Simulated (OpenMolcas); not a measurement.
# CH6B− ([BMeH3]-): PW6B95/ANO-L-VDZP (Cholesky decomposition, electric field -0.02 a.u., field axis z)

We compute the energy of CH6B− ([BMeH3]-). 

Program for the calculation: OpenMolcas 26.06.

2 further runs of the same task are left out: 2 set aside as unsound or not needed.

### Step 1. The molecule

CH6B−: 8 atoms, total charge -1, spin state singlet. As SMILES, `[H][B-]([H])([H])C`. Geometry: relaxed at GFN2-xTB.

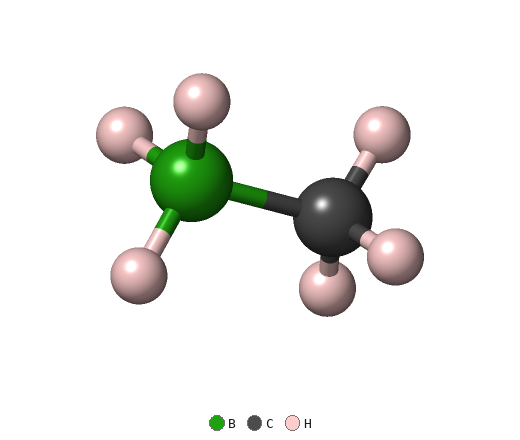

The structure, seen from a chosen angle (boron green, carbon dark grey, hydrogen pink).

### Step 2. The energy at PW6B95/ANO-L-VDZP (Cholesky decomposition, electric field -0.02 a.u., field axis z)

input.xyz reads:

```xyz
8

B     -0.002120     0.003030    -0.820260
C      0.002160    -0.002850     0.828840
H     -1.010180     0.041900     1.245300
H      0.550190     0.849940     1.244930
H      0.469650    -0.905360     1.238890
H      1.151450    -0.035240    -1.249110
H     -0.546150     1.024230    -1.240270
H     -0.615010    -0.975650    -1.248310
```

job.input reads:

```
>>> EXPORT MOLCAS_PRINT=2

&GATEWAY
  COORD=input.xyz
  BASIS=ANO-L-VDZP
  GROUP=NoSym

&SEWARD
  HIGH

&FFPT
  DIPOLE
  Z 0.02

&SCF
  CHARGE=-1
  KSDFT=HYB_MGGA_XC_PW6B95
  PRORBITALS=1
```

Run with:

```console
export MOLCAS_MEM=1860
pymolcas job.input > job.log
```

Standard output:

```text
--- Start Module: gateway ---

                                              &GATEWAY

                       available to each process: 1.9 GB of memory, 1 thread

++    Symmetry information:
      ---------------------

                    Character Table for C1

                             E
                    a        1  x, y, xy, Rz, z, xz, Ry, yz, Rx, I
--

++    Basis set information:
      ----------------------

      Basis set label: B.ANO-L...3S2P1D.

      Electronic valence basis set:
      ------------------
      Associated Effective Charge   5.000000 au
      Associated Actual Charge      5.000000 au
      Nuclear Model: Point charge

      Shell  nPrim  nBasis  Cartesian Spherical Contaminant
         s      14       3        X
         p       9       2        X
         d       4       1                 X

      Basis set label: C.ANO-L...3S2P1D.

      Electronic valence basis set:
      ------------------
      Associated Effective Charge   6.000000 au
      Associated Actual Charge      6.000000 au
      Nuclear Model: Point charge

      Shell  nPrim  nBasis  Cartesian Spherical Contaminant
         s      14       3        X
         p       9       2        X
         d       4       1                 X

      Basis set label: H.ANO-L...2S1P.

      Electronic valence basis set:
      ------------------
      Associated Effective Charge   1.000000 au
      Associated Actual Charge      1.000000 au
      Nuclear Model: Point charge

      Shell  nPrim  nBasis  Cartesian Spherical Contaminant
         s       8       2        X
         p       4       1        X
--

++    Molecular structure info:
      -------------------------

                    ************************************************
                    **** Cartesian Coordinates / bohr, angstrom ****
                    ************************************************

     Center  Label                x              y              z                     x              y              z
        1      B1              -0.004006       0.005726      -1.550067             -0.002120       0.003030      -0.820260
        2      C2               0.004082      -0.005386       1.566281              0.002160      -0.002850       0.828840
        3      H3              -1.908964       0.079180       2.353276             -1.010180       0.041900       1.245300
[... 4 lines of this table left out ...]
        8      H8              -1.162200      -1.843711      -2.358964             -0.615010      -0.975650      -1.248310

                    ***************************************
                    *    InterNuclear Distances / bohr    *
                    ***************************************

               1 B1            2 C2            3 H3            4 H4            5 H5            6 H6
    1 B1       0.000000
    2 C2       3.116378        0.000000
    3 H3       4.344001        2.070327        0.000000
    4 H4       4.345266        2.070711        3.320590        0.000000
    5 H5       4.345482        2.071137        3.320351        3.320546        0.000000
    6 H6       2.326821        4.487768        6.239152        5.128541        5.144813        0.000000
    7 H7       2.326150        4.486559        5.126125        5.143582        6.239360        3.781531
    8 H8       2.327262        4.488563        5.143964        6.240880        5.129342        3.781697

               7 H7            8 H8
    7 H7       0.000000
    8 H8       3.781496        0.000000

                    *******************************************
                    *    InterNuclear Distances / angstrom    *
                    *******************************************

               1 B1            2 C2            3 H3            4 H4            5 H5            6 H6
    1 B1       0.000000
    2 C2       1.649116        0.000000
    3 H3       2.298746        1.095570        0.000000
    4 H4       2.299416        1.095773        1.757181        0.000000
    5 H5       2.299530        1.095998        1.757054        1.757157        0.000000
    6 H6       1.231300        2.374825        3.301617        2.713907        2.722518        0.000000
    7 H7       1.230945        2.374185        2.712629        2.721867        3.301727        2.001100
    8 H8       1.231534        2.375245        2.722069        3.302532        2.714331        2.001188

               7 H7            8 H8
    7 H7       0.000000
    8 H8       2.001081        0.000000

                    **************************************
                    *    Valence Bond Angles / degree    *
                    **************************************
                          Atom centers                 Phi
                      6 H6       1 B1       7 H7       108.72
                      6 H6       1 B1       8 H8       108.69
                      7 H7       1 B1       8 H8       108.71
                      3 H3       2 C2       4 H4       106.62
                      3 H3       2 C2       5 H5       106.59
                      4 H4       2 C2       5 H5       106.59
--

            Nuclear Potential Energy             35.57508126 au

--- Stop Module: gateway /rc=_RC_ALL_IS_WELL_ ---

--- Start Module: seward ---

                                              &SEWARD

                       available to each process: 1.9 GB of memory, 1 thread

               SEWARD will generate:
                  Multipole Moment integrals up to order  2
                  Kinetic Energy integrals
                  Nuclear Attraction integrals (point charge)
                  One-Electron Hamiltonian integrals
                  Velocity integrals
                  Orbital angular momentum around (  0.0002  -0.0001   0.0590 )
                  Velocity quadrupole around (  0.0002  -0.0001   0.0590 )
                  Cholesky decomposed two-electron repulsion integrals
                   - CD Threshold:   1.00E-08

                   Integrals are discarded if absolute value <: 1.00E-40
                   Integral cutoff threshold is set to       <: 1.00E-40

            Nuclear Potential Energy             35.57508126 au

      Basis set specifications :
      Symmetry species         a
      Basis functions           58

--- Stop Module: seward /rc=_RC_ALL_IS_WELL_ ---
--- Module seward spent 4 seconds ---

--- Start Module: ffpt ---

                                               &FFPT

                       available to each process: 1.9 GB of memory, 1 thread

      Header of the ONEINT file:
      --------------------------

      Cartesian coordinates in angstrom:
      -----------------------------------------------------
      No.  Label        X            Y            Z
      -----------------------------------------------------
       1   B1        -0.00212000   0.00303000  -0.82026000
       2   C2         0.00216000  -0.00285000   0.82884000
       3   H3        -1.01018000   0.04190000   1.24530000
[... 4 lines of this table left out ...]
       8   H8        -0.61501000  -0.97565000  -1.24831000
      -----------------------------------------------------
      Nuclear repulsion energy =   35.57508126

      The following tasks will be executed:
      -------------------------------------

      FFPT    DIPO    COMP    COMP0   Z= 0.020000

--- Stop Module: ffpt /rc=_RC_ALL_IS_WELL_ ---

--- Start Module: scf ---

                                                &SCF

                       available to each process: 1.9 GB of memory, 1 thread

++    Input section:
      --------------

      Header of the integral files:

      Cartesian coordinates in angstrom:
      -----------------------------------------------------
      No.  Label        X            Y            Z
      -----------------------------------------------------
       1   B1        -0.00212000   0.00303000  -0.82026000
       2   C2         0.00216000  -0.00285000   0.82884000
       3   H3        -1.01018000   0.04190000   1.24530000
[... 4 lines of this table left out ...]
       8   H8        -0.61501000  -0.97565000  -1.24831000
      -----------------------------------------------------
      Nuclear repulsion energy =   35.58764941
--

++    Orbital specifications:
      -----------------------

      Symmetry species               1
                                     a
      Frozen orbitals                0
      Aufbau                         9
      Start temperature = 0.500
      End temperature   = 0.010
      Temperature Factor= 0.460
      Deleted orbitals               0
      Total number of orbitals      58
      Number of basis functions     58
--

      Molecular charge                          -1.000

      Numerical integration parameters
      --------------------------------
      Radial quadrature type:                         MHL
      Size of radial grid:                            75
      Lebedev angular grid:                           29
      Angular grid pruned with the crowding factor:  3.00E+00
                                 and fading factor:  6.00E+00
      Screening threshold for integral computation:   1.00E-11
      Radial quadrature accuracy:                     1.00E-25
      Maximum batch size:                             128
      AO values are stored on disk
      The same grid will be used for all iterations.

      DFT functional specifications
      -----------------------------
      Using Libxc version: 6.2.2
      Please cite the following reference:
      S. Lehtola, C. Steigemann, M. J.T. Oliveira, and M. A.L. Marques.,  SoftwareX 7, 1–5 (2018) doi:10.1016/j.softx.2017.11.002

      * Mixture of PW91 with BC95 from Zhao and Truhlar

++    Optimization specifications:
      ----------------------------

      SCF Algorithm: LK-Cholesky
      LK screening threshold:                     4.50E-02
      Local-Exchange (LK) algorithm.
       - the density matrix is decomposed
      The actual AO density is used
      Number of density matrices in core                 5
      Maximum number of NDDO SCF iterations            400
      Maximum number of HF SCF iterations              400
      Threshold for SCF energy change             1.00E-09
      Threshold for density matrix                1.00E-04
      Threshold for Fock matrix                   1.50E-04
      Threshold for linear dependence             1.00E-09
      Threshold at which DIIS is turned on        1.50E-01
      Maximum depth in the DIIS procedure                5
      Maximum depth in the BFGS Hessian update          30
      Threshold at which QNR/C2DIIS is turned on  7.50E-02
      Threshold for Norm(delta) (QNR/C2DIIS)      1.00E-03
      All orbitals punched on: SCFORB
--

      Input vectors read from INPORB
      Orbital file label: *Guess orbitals

++ Convergence information
                                   [...]      iterations: Energy and convergence statistics

Iter     Tot. [...]      One-elec.       Two-elec.     Energy      Max Dij or  Max Fij      DNorm      TNorm      AccCon     Time
         Energy          Energy          Energy        Change      Delta Norm                                                in Sec.
   1   -63.027764995  -166.669263023    68.053848616   0.00E+00    2.01E-01*   4.70E-01*    9.42E+00   5.54E+01   None         1.
   2   -63.682495340  -159.801181631    60.531036880  -6.55E-01*   1.28E-01*   1.12E-01*    2.30E+01   5.23E+01   EDIIS        1.
   3   -65.718405649  -174.869422770    73.563367709  -2.04E+00*   5.72E-01*   2.73E-01*    5.50E+00   5.73E+01   EDIIS        1.
   4   -64.693896116  -157.302995332    57.021449804   1.02E+00*   1.23E-01*   7.88E-02*    1.11E+01   5.10E+01   EDIIS        1.
   5   -66.635744601  -170.477111012    68.253716999  -1.94E+00*   6.25E-02*   2.74E-02*    4.98E+00   5.58E+01   EDIIS        1.
   6   -66.650112987  -171.702890858    69.465128459  -1.44E-02*   1.17E-01*   2.13E-02*    5.02E+00   5.62E+01   EDIIS        0.
   7   -66.645774833  -170.013506385    67.780082140   4.34E-03*   9.84E-03*   1.13E-02*    5.14E+00   5.56E+01   EDIIS        0.

       Fermi aufbau procedure completed!
      nOcc=    9

   8   -66.657295513  -170.899959344    68.655014420  -1.15E-02*   3.20E-03*   1.82E-03*    5.07E+00   5.59E+01   c2DIIS       0.
   9   -66.657382835  -170.979651058    68.734618812  -8.73E-05*   5.54E-03*   1.31E-03*    5.06E+00   5.59E+01   QNRc2DIIS    0.
  10   -66.657382677  -170.985870567    68.740838478   1.58E-07*   2.79E-03*   1.36E-03*    5.06E+00   5.59E+01   QNRc2DIIS    0.
  11   -66.657403179  -170.978212325    68.733159735  -2.05E-05*   2.20E-04    6.25E-05     5.06E+00   5.59E+01   QNRc2DIIS    0.
  12   -66.657403280  -170.981099557    68.736046865  -1.01E-07*   3.28E-05    6.60E-06     5.06E+00   5.59E+01   QNRc2DIIS    0.
  13   -66.657403282  -170.980822384    68.735769691  -1.66E-09*   2.23E-06    5.09E-07     5.06E+00   5.59E+01   QNRc2DIIS    0.
  14   -66.657403282  -170.980825270    68.735772576  -5.63E-12    5.84E-07    1.52E-07     5.06E+00   5.59E+01   QNRc2DIIS    0.

       Convergence after  14 Iterations
--

 *****************************************************************************************************************************
 *                                             SCF/KS-DFT Program, Final results                                             *
 *                                                       Final Results                                                       *
 *****************************************************************************************************************************

::    Total KS-DFT energy                             -66.6574032818
      One-electron energy                            -170.9808252696
      Two-electron energy                              68.7357725763
      Nuclear repulsion energy                         35.5876494115
      Kinetic energy (interpolated)                    66.2087275259
      Virial theorem                                    1.0067766860
      Total spin, S(S+1)                                0.0000000000
      Total spin, S                                     0.0000000000
      Max non-diagonal density matrix element           0.0000003505
      Max non-diagonal Fock matrix element              0.0000000095

      All orbitals with orbital energies smaller than  E(LUMO)+0.5 are printed

++    Molecular orbitals:
      -------------------

      Title: RKS-DFT orbitals

      Molecular orbitals for symmetry species 1: a

          Orbital            1         2         3         4         5         6         7         8         9        10
          Energy          -10.0843   -6.5248   -0.5080   -0.2434   -0.2168   -0.2167   -0.0741   -0.0377   -0.0375    0.1287
          Occ. No.          2.0000    2.0000    2.0000    2.0000    2.0000    2.0000    2.0000    2.0000    2.0000    0.0000

[... 57 lines of this table left out ...]
       58 H8     2pz        0.0001   -0.0005    0.0035    0.0070    0.0000    0.0000   -0.0027   -0.0024    0.0053    0.0083

          Orbital           11        12        13        14        15        16        17        18        19        20
          Energy            0.1919    0.1920    0.2729    0.3477    0.3477    0.3586    0.4337    0.4338    0.4576    0.4594
          Occ. No.          0.0000    0.0000    0.0000    0.0000    0.0000    0.0000    0.0000    0.0000    0.0000    0.0000

[... 57 lines of this table left out ...]
       58 H8     2pz        0.0105   -0.0122    0.0047    0.0031    0.0014   -0.0082   -0.0019   -0.0066    0.0235   -0.0492

          Orbital           21        22
          Energy            0.4595    0.5254
          Occ. No.          0.0000    0.0000

[... 57 lines of this table left out ...]
       58 H8     2pz        0.0034   -0.0601
--

++    Molecular charges:
      ------------------

      Mulliken charges per centre and basis function type
      ---------------------------------------------------

                B1      C2      H3      H4      H5      H6      H7      H8
      1s       2.0011  2.0009  1.0102  1.0104  1.0098  0.9062  0.9067  0.9065
      2s       0.7275  0.9509 -0.0001 -0.0001 -0.0001  0.0326  0.0325  0.0326
      2px      1.0691  0.9518  0.0209  0.0152  0.0145  0.0111  0.0070  0.0073
[... 13 lines of this table left out ...]
      N-E     -0.8090 -0.1263 -0.0614 -0.0615 -0.0610  0.0399  0.0395  0.0396

      Total electronic charge=   18.000000

      Total            charge=   -1.000000
--

++    Static properties:
      ------------------

      LoProp Charges per center

                   B1       C2       H3       H4       H5       H6       H7       H8
      Nuclear      5.0000   6.0000   1.0000   1.0000   1.0000   1.0000   1.0000   1.0000
      Electronic  -5.4040  -6.5981  -0.9460  -0.9460  -0.9458  -1.0532  -1.0536  -1.0532

      Total       -0.4040  -0.5981   0.0540   0.0540   0.0542  -0.0532  -0.0536  -0.0532
--

++    Natural Bond Order analysis
      ---------------------------
      Based on LoProp computed density
      -------------------------------------------------------------------------------------
      Atom A       Atom B       Bond Order
      -------------------------------------------------------------------------------------
      NBO located      0.991 non-bonded electrons on atom B1
      NBO located      0.994 non-bonded electrons on atom C2
      The remaining    9.681 electrons are to be considered as diffuse
--

++    Molecular properties:
      ---------------------

      Charge (e):
                      =   -1.0000
      Dipole Moment (debye):
      Origin of the operator (angstrom)=    0.0001   -0.0000    0.0312
                   X=  7.2781E-03               Y= -9.8877E-03               Z=  1.1081E+00           Total=  1.1081E+00
      Center of Charge (angstrom)
                     X=   -0.00142818               Y=    0.00202334               Z=   -0.19947984
      Quadrupole Moment (debye*angstrom):
      Origin of the operator (angstrom)=    0.0001   -0.0000    0.0312
                  XX= -2.2100E+01              XY= -2.9612E-04              XZ= -1.5061E-02              YY= -2.2101E+01
                  YZ=  2.0356E-02              ZZ= -2.7583E+01
      In traceless form (debye*angstrom)
                  XX=  2.7418E+00              XY= -4.4417E-04              XZ= -2.2592E-02              YY=  2.7404E+00
                  YZ=  3.0534E-02              ZZ= -5.4823E+00
--

--- Stop Module: scf /rc=_RC_ALL_IS_WELL_ ---
--- Module scf spent 8 seconds ---

.##################.
.# Happy landing! #.
.##################.

    Timing: Wall=13.16 User=11.87 System=1.28
```

Wall time 14 s (1 thread of Arm Neoverse V1, shared host); peak memory 0.22 GiB.

### Step 3. What came out

Level: PW6B95/ANO-L-VDZP (Cholesky decomposition, electric field -0.02 a.u., field axis z).

```
                                             quantity         value
                                         total energy  -66.65740 Eh
HOMO–LUMO gap (to an unbound level, set by the basis)       4.52 eV
```

**Reading.** Mulliken charges run from -0.81 on B1 to +0.04 on H6; they depend strongly on the basis.
